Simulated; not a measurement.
## Run report: Al$_{12}$Ru, single-point calculation (part 1 of 3)

System: Al$_{12}$Ru (slab, 13 atoms in the cell).
Method: DFT PBE, scalar-relativistic, plane waves, PAW, PAW set soft_1, spin-polarised.

The structure derives from an entry of the Crystallography Open Database. Figures and captions count atoms from 1; the log counts them from 0 in places.

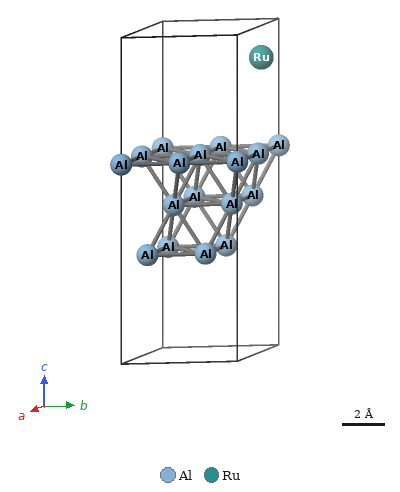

Figure 1. The structure as given in the input (ball-and-stick view of the cell of the calculation, with the vacuum cut short, seen slightly off an axis).

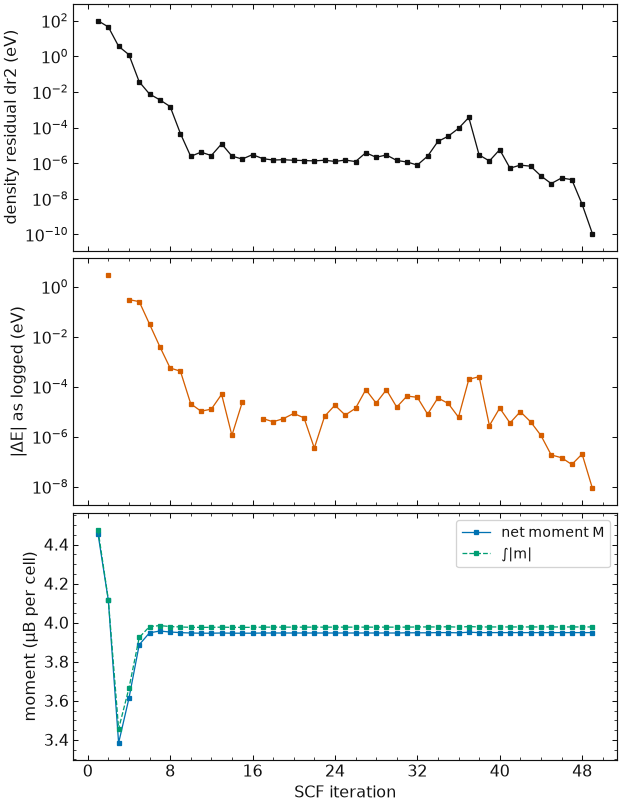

Figure 2. Convergence of the self-consistent field: density residual dr2, size of the energy change and magnetic moment against the SCF iteration. The residual lingers near 1.5 × 10⁻⁶ from about step 14 to 31 before it falls again. The net moment goes from 4.5 to 3.9 μB per cell.

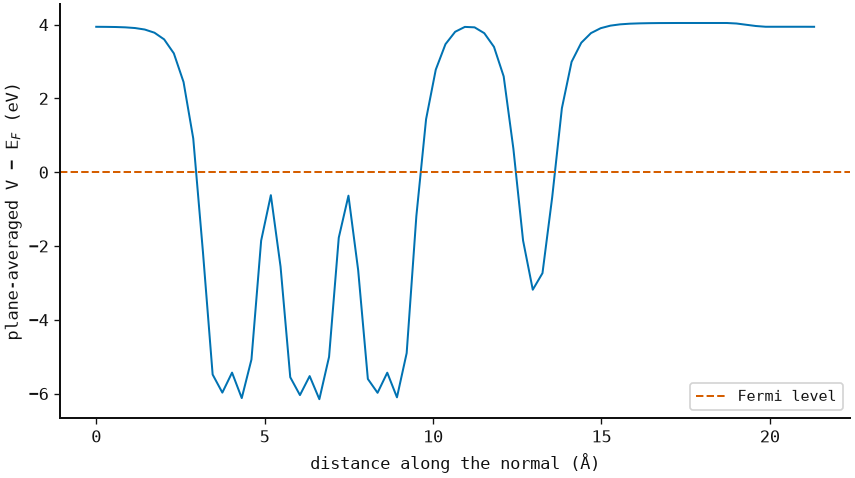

Figure 3. Plane average of the electrostatic potential energy of an electron across the cell, from the Fermi level. The vacuum level lies 4.04 eV above the Fermi level on the upper side and 3.94 eV on the lower.

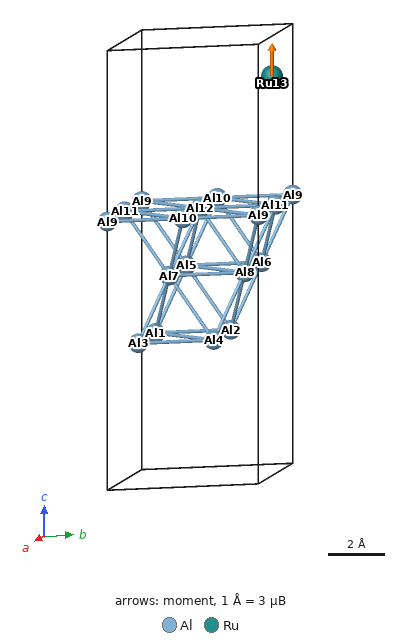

Figure 4. Magnetic moments of the sites as orange arrows (ball-and-stick view of the cell of the calculation, with the vacuum cut short, seen slightly off an axis; atoms are numbered from 1 in the order of the input); small moments hardly show. The run is collinear, so the axis drawn is arbitrary. Site moments: Ru13 (3.64 μB). They are counted near the atoms and needn't add up to the moment of the cell.

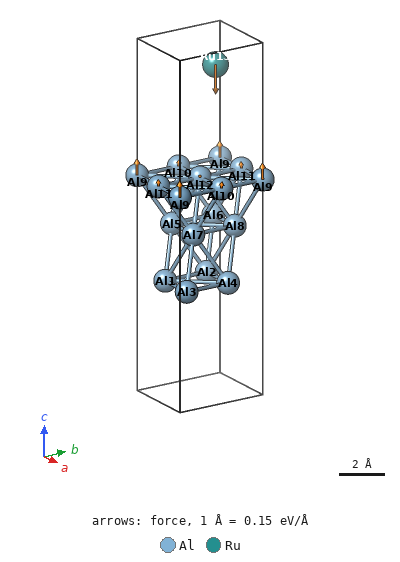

Figure 5. Forces on the atoms as orange arrows (ball-and-stick view of the cell of the calculation, with the vacuum cut short, seen slightly off an axis; atoms are numbered from 1 in the order of the input); the smallest are left out. The largest act on Ru13 (0.21 eV/Å); Al9 (0.12 eV/Å). The geometry is not a stationary point of this energy.

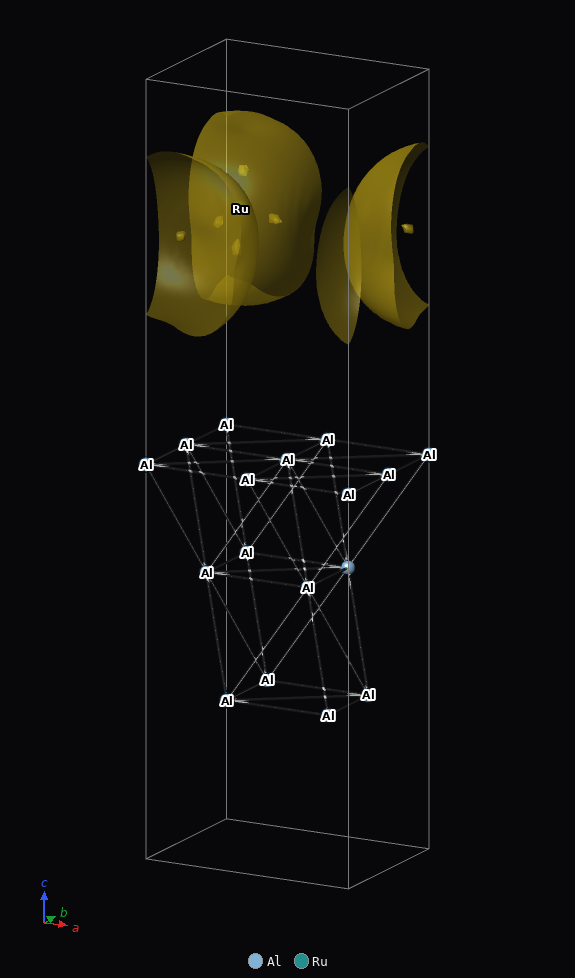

Figure 6. Isosurfaces of the magnetisation density (up minus down) at +0.015 (yellow) and −0.015 e/Å³ (cyan), seen slightly off an axis. Sticks mark near contacts. The spin density sits on Ru: +3.6 μB in one cell of 13 atoms: a single local moment. The cell of the calculation (13 atoms) carries 3.9 μB net. The fields are those of the smooth PAW valence density.

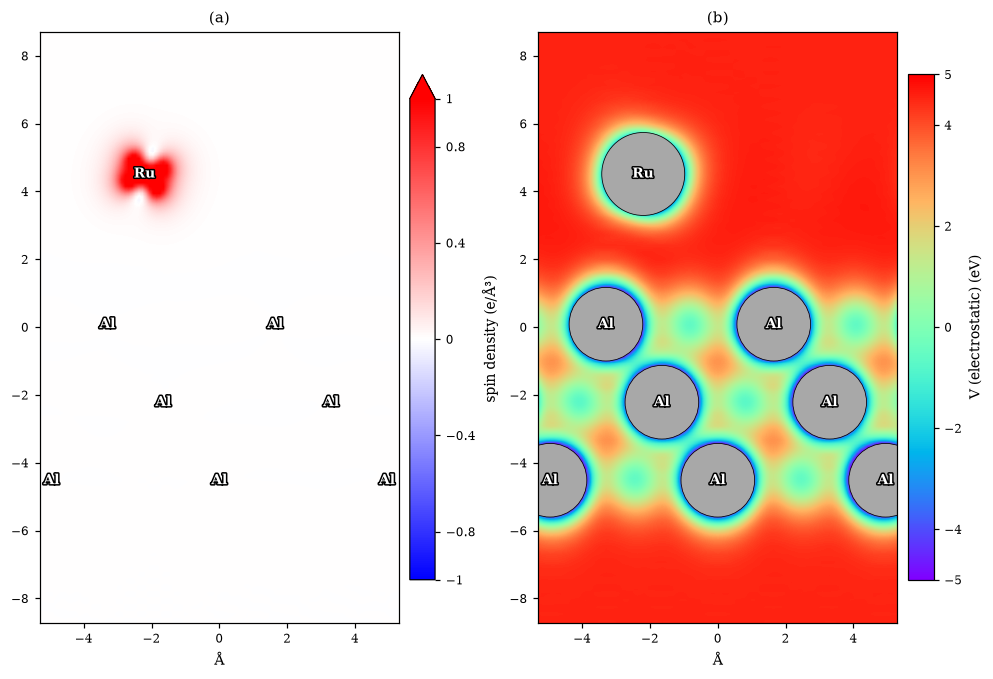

Figure 7. (a) magnetisation density (up minus down); (b) electrostatic potential (local pseudopotential plus Hartree) felt by an electron on the (110) plane of the calculation cell, a cut from vacuum to vacuum. Grey discs, where drawn, cover atomic cores. The spin density sits on Ru: +3.6 μB in one cell of 13 atoms: a single local moment. The cell of the calculation (13 atoms) carries 3.9 μB net.

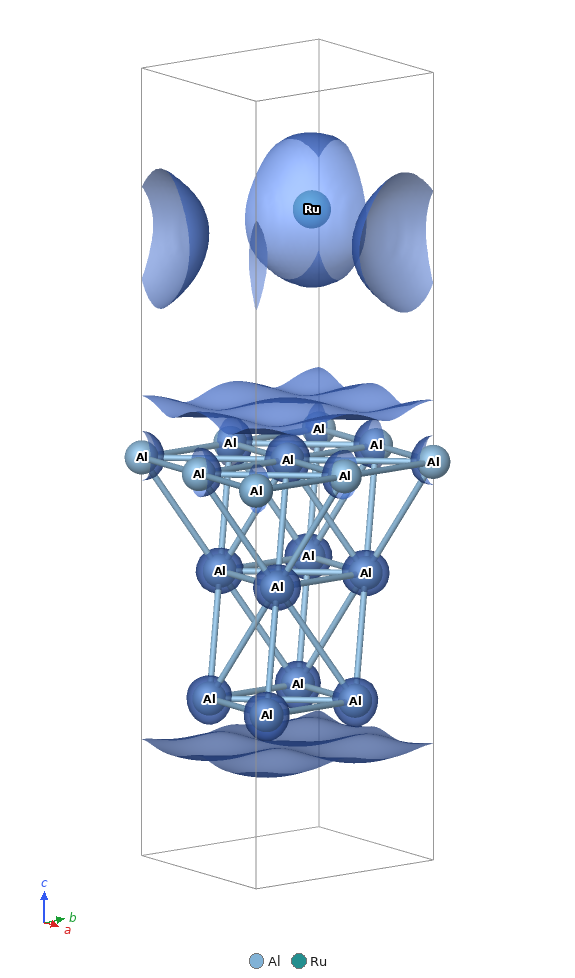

Figure 8. Isosurface of the valence charge density (pseudo) at 0.1 e/Å³ (blue), seen slightly off an axis. Sticks mark near contacts. At this value the density is joined into sheets; it holds about 90 % of the electrons treated as valence (semicore included). It is pinched off along the Al–Ru (4.56 Å) contacts. On the grid the lowest density along these lines, outside the cores, is 0.21 e/Å³ (Al–Al, 2.83 Å) and 0.02 e/Å³ (Al–Ru, 4.56 Å).

The input and output of the run follow.

The input
```yaml
crystal:
  lattice:
    - [5.7135165839, 0.0, 0.0]
    - [-2.8567582919, 4.9480505066, 0.0]
    - [0.0, 0.0, 21.6013781942]
  atoms:
    - { symbol: Al, position: [0.3333333333, 0.1666666667, 0.1851733701] }
    - { symbol: Al, position: [0.3333333333, 0.6666666667, 0.1851733701] }
    - { symbol: Al, position: [0.8333333333, 0.1666666667, 0.1851733701] }
    - { symbol: Al, position: [0.8333333333, 0.6666666667, 0.1851733701] }
    - { symbol: Al, position: [0.1666666667, 0.3333333333, 0.2916813822] }
    - { symbol: Al, position: [0.1666666667, 0.8333333333, 0.2916813822] }
    - { symbol: Al, position: [0.6666666667, 0.3333333333, 0.2916813822] }
    - { symbol: Al, position: [0.6666666667, 0.8333333333, 0.2916813822] }
    - { symbol: Al, position: [0.0, 0.0, 0.398186547] }
    - { symbol: Al, position: [0.0, 0.5, 0.398186547] }
    - { symbol: Al, position: [0.5, 0.0, 0.398186547] }
    - { symbol: Al, position: [0.5, 0.5, 0.398186547] }
    - { symbol: Ru, position: [0.1111111111, -0.1111111111, 0.6032660545], spin: 4.0 }
basis:
  ecutwfc: 420
kpoints:
  mp_grid: { grid: [6, 6, 1] }
hamiltonian:
  xc: pbe
  pseudopotentials: { kind: paw, paw: { folder: soft_1 } }
scf:
  occupations: { method: gaussian, width: 0.1 }
output:
  forces: true
  eigenvalues: true
  populations: true
  write_density: true
  write_potential: true
  elf: true
  volumetric_format: npy
magnetization:
  spin_polarized: true
efield:
  axis: 3
  dipole_correction: true
  ramp_width: 0.04
```

Run as:
```bash
dft run input.yaml --threads 1 --pin off --max-ram 3072MiB --backend cpu --events-out ev --progress --plain --runs-dir out
```

Output
```
Engine: dft, x86_64-unknown-linux-gnu
Pseudopotentials: kind: paw
Pseudopotential: Al, paw, valence charge 3, recommended cutoff 420 eV (normal), [file]
Pseudopotential: Ru, paw, valence charge 16, recommended cutoff 420 eV (normal), [file]
Functional definition: PBE
  parameter kappa = 0.804
  parameter beta = 0.06672455060314922
  exchange = pbe_x(kappa = kappa, mu = beta*pi^2/3)
  correlation = pbe_c(beta = beta)
Crystal: 13 atoms, lattice volume = 610.688 Å³
Basis set: ecut = 420 eV, 12013 PW (Γ), exchange–correlation on 80×80×300 points (8 copies of the dense FFT grid, shifted against one another)
Bands: 41, of which v1, the nominal top of the filled ones, is band 26 counted from 1 (25 counted from 0)
Symmetry: 2 space group operations
k-points: 13 of 36 (time reversal used)
Non-local potential: Al, projectors of the file, l = 0: 2, l = 1: 2, l = 2: 1
Non-local potential: Ru, projectors of the file, l = 0: 3, l = 1: 2, l = 2: 2, l = 3: 1
PAW form: soft (Blöchl's): semilocal exchange-correlation on the pseudo side does not see the compensation charge
PAW one-centre angular grid: Al, 110 points (default); XC on 64 Gauss nodes
PAW one-centre angular grid: Ru, 590 points (default); XC on 64 Gauss nodes
Starting moments: Σ|m| = 4 μB on 1 of 13 sites
Initial wavefunctions: pseudopotential atomic-orbital guess
Functional: x = pbe(κ = 0.804, μ = 0.2195149727645171), c = pbe(β = 0.06672455060314922)
```

The PBE single point behind this (13 atoms in its input) took 4.6 min on one thread of Intel Xeon Platinum 8488C (Sapphire Rapids), with a peak memory of 0.99 GiB. The host was shared with other jobs. The program was a development build.
